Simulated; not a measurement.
# GaN (F-43m): V_N, q = 0, part 2 of 2

One charge state (0) of a vacancy in GaN (F-43m), run in a cell of 54 host atoms with 1 N taken out.

Plane-wave PAW DFT, r2SCAN; relaxation and single points of a defect supercell.

So far: The structure; Relaxation, r2SCAN.

**3. Single point**

Level of this step: plane-wave PAW DFT, r2SCAN; single point of a neutral defect supercell on the structure relaxed with r2SCAN; PAW set soft_1.

This run also reports how far each state near the gap is spread, and the spin density at the nuclei.

The input, q0_M1.point/input.yaml:

```yaml
crystal:
  checkpoint: "../q0_M1.relax.run"
  host: checkpoint
basis:
  ecutwfc: 500
  xc_grid: 2
hamiltonian:
  xc: r2scan
  pseudopotentials: { kind: paw, paw: { folder: soft_1 } }
kpoints:
  mp_grid: { grid: [2, 2, 2], shift: [0.5, 0.5, 0.5] }
magnetization:
  spin_polarized: true
  initial_magnetization: 1
  spin_locking: { lock_magnetization: hard }
scf:
  occupations: { method: fixed }
  max_iter: 60
output:
  forces: true
  eigenvalues: true
  charged_corrections:
    epsilon: 6.0
    static_epsilon: 10.56
    defect_position: [0.416667, 0.416667, 0.416667]
  eigenstates: { localisation: true }
  populations: true
  efg: {}
checkpoint:
  read: "../q0_M1.relax.run"
  write: "../q0_M1.point.run"
  compress: false
  write_wavefunctions: false
  write_every: 100000
```

Run with:

```
$ dft run input.yaml --threads 4 --pin off --max-ram 15073MiB --backend cpu --events-out ev --progress --plain --runs-dir out
```

Numbers of over 12 decimals in the logs are rounded to 6 here.

The log of the run:

```text
[...]
crystal.checkpoint: the structure is that of <dir>, a `relax` run, at its step 5: its result, under r2scan at a charge of 0 e; 53 atoms read, 0 with a starting moment; crystal.structure_sha256 for this input is
[...]
Crystal: 53 atoms, lattice volume = 642.416 Å³
Basis set: ecut = 500 eV, 16361 PW (Γ), exchange–correlation on 144×144×144 points (8 copies of the dense FFT grid, shifted against one another)
Bands: 294, of which v1, the nominal top of the filled ones, is band 241 counted from 1 (240 counted from 0)
Symmetry: 1 space group operations
[...]
k-points: 4 of 8 (time reversal used)
[...]
Stability of the state it starts from, as read at its close in the collinear treatment: not read, because the mixer in use, unlike msr1, does not test its closes by its own steps (another_mixer); its run was given moments
Starting moments: Σ|m| = 1 μB on 53 of 53 sites; this step starts from the density that it was given
[...]
SCF iter   1: F=—  HF=-112372.420455 eV  |F-HF|=—  |Δ(HF+E_count)|=         —  Δρ=1.11e-6 (↑1.09e-6 ↓1.11e-6)  dr2=2.65e-8  dr2_τ=1.14e-10  dr2_m=1.12e-11  M=1.000 μB ∫|m|=1.110 μB  β_m=1.20  ethr=2.04e-11  ⟨swp⟩=3.0  Hψ=5812  notcnv=0
[...]
SCF iter   2: F=-112372.420455 eV  HF=-112372.420455 eV  |F-HF|=2.97e-8  |Δ(HF+E_count)|=   2.94e-8  Δρ=8.84e-7 (↑8.81e-7 ↓8.84e-7)  dr2=1.68e-8  dr2_τ=6.79e-11  dr2_m=5.45e-12  M=1.000 μB ∫|m|=1.110 μB  ethr=5.52e-12  ⟨swp⟩=3.0  Hψ=4319  notcnv=0
SCF 1 converged in 2 iterations: F = -112372.420455 eV  dr2 = 1.68e-8
[...]
this state was not tested for a lower state beside it, because the mixer in use, unlike msr1, does not test its closes by its own steps (another_mixer; see scf.mixing.algorithm and scf.lower_state_search)
SCF converged after 2 iterations
Magnetization: 1.0000 μB (241.0000 up, 240.0000 down)
Absolute magnetization: 1.0698 μB (∫|ρ↑−ρ↓|, with the PAW one-centre terms)
[...]
Per-site moments (μB) at R_I (Å): [(0.000837269, 0.815168), (0.0068585, 0.814186), (0.0052086, 0.814186), [... 50 left out ...]
Free energy (F): -112372.420455 eV
[...]
Internal energy: -112372.420455 eV  (E = F + TS)
E sigma→0 (E₀):  -112372.420455 eV
Fermi energy:    11.228160 (↑ 11.228160, ↓ 8.749499) eV
[...]
--- Forces (eV/Å), atoms counted from 1 ---
  atom   1  Ga    -0.00044072     0.00000320     0.00016216
  atom   2  N      0.00047834     0.00041476     0.00096576
  [... 7 atoms left out ...]
  atom  10  N      0.00164628    -0.00561906    -0.00355170
  [... 11 atoms left out ...]
  atom  22  N     -0.00449398     0.00058749    -0.00298583
  [... 3 atoms left out ...]
  atom  26  N     -0.00045314    -0.00390639     0.00243713
  atom  27  Ga     0.00461187     0.00561753     0.00695276
  atom  28  Ga    -0.00006602    -0.00061867    -0.00156625
  atom  29  N     -0.00387207    -0.00240909    -0.00103191
  [... 2 atoms left out ...]
  atom  32  Ga     0.00118839    -0.00314575     0.00194063
  atom  33  N     -0.00225474    -0.00021579    -0.00332052
  [... 10 atoms left out ...]
  atom  44  Ga    -0.00196678    -0.00091726    -0.00023330
  atom  45  N      0.00083038    -0.00291569    -0.00096276
  [... 8 atoms left out ...]
  max |Σ_I F_I| component: 6.55e-3 eV/Å
--- PAW observables at the nuclei: V_zz in 10²¹ V/m², potentials from the cell's mean, atoms counted from 1 ---
  [... 18 lines on atoms farther from the defect left out ...]
  atom  10  N  V_zz =    +1.108673   η = 0.0874   by run symmetry: allowed
            electrostatic potential = -516.839504 V   contact ρ = 1413.156221 e/Å³   contact ρ_s (e/Å³): all electrons +0.412789, valence +0.409766
  [... 22 lines on atoms farther from the defect left out ...]
  atom  22  N  V_zz =    +1.109322   η = 0.0855   by run symmetry: allowed
[...]
atom  26  N  V_zz =    +1.108031   η = 0.0870   by run symmetry: allowed
[...]
atom  27  Ga V_zz =   +10.170699   η = 0.0011   by run symmetry: allowed
[...]
atom  28  Ga V_zz =    +7.879253   η = 0.0953   by run symmetry: allowed
[...]
atom  29  N  V_zz =    +1.023991   η = 0.0539   by run symmetry: allowed
[...]
atom  32  Ga V_zz =    +7.857668   η = 0.0962   by run symmetry: allowed
[...]
atom  33  N  V_zz =    +1.028091   η = 0.0503   by run symmetry: allowed
[...]
atom  44  Ga V_zz =    +7.883465   η = 0.0942   by run symmetry: allowed
[...]
atom  45  N  V_zz =    +1.025898   η = 0.0551   by run symmetry: allowed
[...]
--- Band table (eV; the first three rows and the last of 8) ---
[...]
[... further k-points left out ...]
--- Löwdin populations: 53 sites ---
  site symbol       q [e]    m [muB]
     0     Ga     12.1795     0.0038
     1      N      5.7932     0.0074
  [... 7 atoms left out ...]
     9      N      5.7824     0.0166
  [... 11 atoms left out ...]
    21      N      5.7823     0.0166
  [... 3 atoms left out ...]
    25      N      5.7823     0.0166
    26     Ga     12.3565     0.0451
    27     Ga     12.4024     0.1473
    28      N      5.7811     0.0221
  [... 2 atoms left out ...]
    31     Ga     12.4027     0.1470
    32      N      5.7811     0.0220
  [... 10 atoms left out ...]
    43     Ga     12.4023     0.1474
    44      N      5.7811     0.0221
  [... 8 atoms left out ...]
  spilling = 0.001644 (of n_electrons = 481.000000)
```

Wall time 1.8 min (4 threads of Arm Neoverse V2, shared host); peak memory 4.9 GiB.

From eigenstates.tsv, first k-point; energies on the run's zero. The participation number counts the atoms that a state is spread over, of 53; bands count from 0.

| spin | band | energy (eV) | occupation | participation | largest share on | share |
| --- | --- | --- | --- | --- | --- | --- |
| down | 234 | 7.907 | 1.00 | 32.1 | N31 | 0.05 |
| down | 235 | 8.091 | 1.00 | 32.8 | N53 | 0.05 |
| down | 236 | 8.091 | 1.00 | 32.8 | N53 | 0.05 |
| down | 237 | 8.365 | 1.00 | 19.9 | Ga32 | 0.09 |
| down | 238 | 8.501 | 1.00 | 30.3 | N49 | 0.05 |
| down | 239 | 8.501 | 1.00 | 30.3 | N41 | 0.05 |
| down | 240 | 11.305 | 0.00 | 39.7 | Ga27 | 0.09 |
| down | 241 | 11.989 | 0.00 | 17.7 | Ga27 | 0.19 |
| down | 242 | 12.297 | 0.00 | 10.2 | Ga44 | 0.24 |
| down | 243 | 12.297 | 0.00 | 10.2 | Ga28 | 0.21 |
| down | 244 | 13.206 | 0.00 | 49.5 | Ga52 | 0.03 |
| up | 235 | 8.070 | 1.00 | 32.9 | N53 | 0.05 |
| up | 236 | 8.070 | 1.00 | 32.9 | N53 | 0.05 |
| up | 237 | 8.219 | 1.00 | 25.1 | Ga32 | 0.08 |
| up | 238 | 8.481 | 1.00 | 29.9 | N49 | 0.05 |
| up | 239 | 8.481 | 1.00 | 29.9 | N41 | 0.05 |
| up | 240 | 11.228 | 1.00 | 32.4 | Ga27 | 0.11 |
| up | 241 | 11.871 | 0.00 | 20.3 | Ga27 | 0.17 |
| up | 242 | 11.906 | 0.00 | 9.3 | Ga44 | 0.25 |
| up | 243 | 11.907 | 0.00 | 9.2 | Ga32 | 0.22 |
| up | 244 | 13.171 | 0.00 | 49.9 | Ga52 | 0.03 |
| up | 245 | 13.214 | 0.00 | 49.4 | Ga44 | 0.03 |

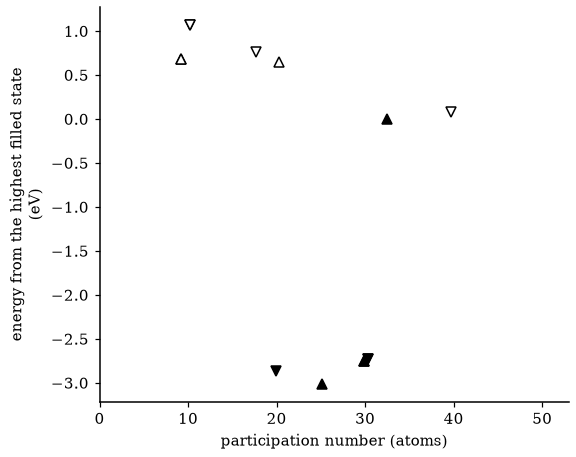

States next to the filling edge at the first k-point: energy against spread. Filled marks are occupied, open marks empty; triangles up and down are the spins.

Under r2SCAN at the first k-point of a 2×2×2 shifted mesh, the highest filled state is spin up, spread over 32 of 53 atoms, and the lowest empty one, 0.08 eV above it, is spin down, spread over 40 of 53 atoms.

Löwdin populations of the atoms near the centre, and their excess over far atoms of the same element, which can also hold differences between inequivalent host sites (the log counts sites from 0):

| atom | distance from the centre (Å) | electrons | excess |
| --- | --- | --- | --- |
| Ga44 | 1.97 | 12.402 | 0.220 |
| Ga32 | 1.97 | 12.403 | 0.221 |
| Ga27 | 1.97 | 12.357 | 0.175 |
| Ga28 | 1.98 | 12.402 | 0.220 |
| N26 | 3.22 | 5.782 | -0.011 |
| N22 | 3.22 | 5.782 | -0.011 |
| N10 | 3.22 | 5.782 | -0.011 |
| N45 | 3.22 | 5.781 | -0.012 |

The atoms' spheres hold 0.41 of the 1 μB, none over 0.03 μB.

Isotropic hyperfine couplings from the contact spin densities (Fermi contact term with core polarisation, no dipolar part), the largest:

| atom | isotope | distance from the centre (Å) | contact spin density (e/Å³) | A (MHz) |
| --- | --- | --- | --- | --- |
| Ga44 | 69Ga | 1.97 | 5.90 | 940.8 |
| Ga28 | 69Ga | 1.98 | 5.90 | 940.4 |
| Ga32 | 69Ga | 1.97 | 5.89 | 939.1 |
| Ga27 | 69Ga | 1.97 | 1.79 | 284.9 |
| Ga19 | 69Ga | 4.97 | 1.24 | 198.2 |
| Ga3 | 69Ga | 4.98 | 1.24 | 198.1 |
| Ga7 | 69Ga | 4.97 | 1.24 | 198.0 |
| Ga9 | 69Ga | 4.97 | 0.728 | 116.1 |
| Ga25 | 69Ga | 4.97 | 0.728 | 116.0 |
| Ga21 | 69Ga | 4.97 | 0.727 | 116.0 |

From the caveats of place-levels on the r2SCAN run of this state at a 2×2×2 shifted mesh, each cut to its opening words:

- charge 0 (1 μB): a band-filling correction moves a carrier to the host's band edge, which changes its energy by -0.389 eV
- charge 0 (1 μB): its alignment with the host at atomic sites is doubtful: the mean over the far sites moves by -0.0677 eV from their farther parts to their nearer, more than [...]
- charge 0 (1 μB): flagged: stability check not made

**4. What came out**

* charge: 0
* total moment: 1.00 μB, locked in the input
* energy gained in the first finished relaxation of this state as set up: 1.07 eV, from the randomly displaced start
* largest displacement from the ideal sites: 0.01 Å
* atoms nearest to the centre: Ga 1.97, Ga 1.97, Ga 1.97, Ga 1.98, N 3.22, N 3.22, N 3.22, N 3.22, N 3.23, N 3.23, N 3.23, N 3.23, N 3.23, N 3.23 Å
* highest filled state at the first k-point: spin up, spread over 32 of 53 atoms
* lowest empty state at the first k-point: 0.08 eV above it, spin down, spread over 40 of 53 atoms

**Reading.** At charge 0 the cell relaxes by 1.07 eV from its start (a figure that depends in part on that start) in its first finished relaxation; after the last one (r2SCAN) atoms stand up to 0.01 Å from the ideal sites; at the first k-point the highest filled state is spread over 32 of 53 atoms and the lowest empty one lies 0.08 eV above it. place-levels (r2SCAN) holds charge 0 at 1 μB, and puts (+1/0) at 1.99 eV (with band filling) (no change of the lowest state) and (0/−1) at 1.94 eV (with band filling) (no change of the lowest state) above the valence top, with a gap of 1.87 eV. The energy fell by 1.065 eV from the randomly displaced start; against the sites as typed, Ga32 ends farthest off, by 0.01 Å, once the mean shift is taken out. Under r2SCAN at a 2×2×2 shifted mesh, the place-levels run that reads this state adds a band-filling term of -0.39 eV, which it does where it finds carriers beyond a band edge of the host. Under r2SCAN the spin or a carrier reads as spread out; as far as it is, those hyperfine couplings shrink as the cell grows and aren't those of a centre alone. Keep in mind: r2SCAN makes the gap too small and tends to spread out bound carriers.

[Logs are printed without paths, hosts, clocks, repeated set-up lines and the standing remarks that a program may print on its own settings, such as how far it seeks lower states.]

[Hosts, paths, dates, database ids (printed as entryN), source tags and the programs' standing remarks are cut or masked in the printed files.]

[A defect's name tells the site on which it was built; relaxed atoms can leave that site.]

[For some hosts the program warned that the k-mesh of the response run may be too coarse for force constants and the static dielectric constant; such warnings are not shown here.]
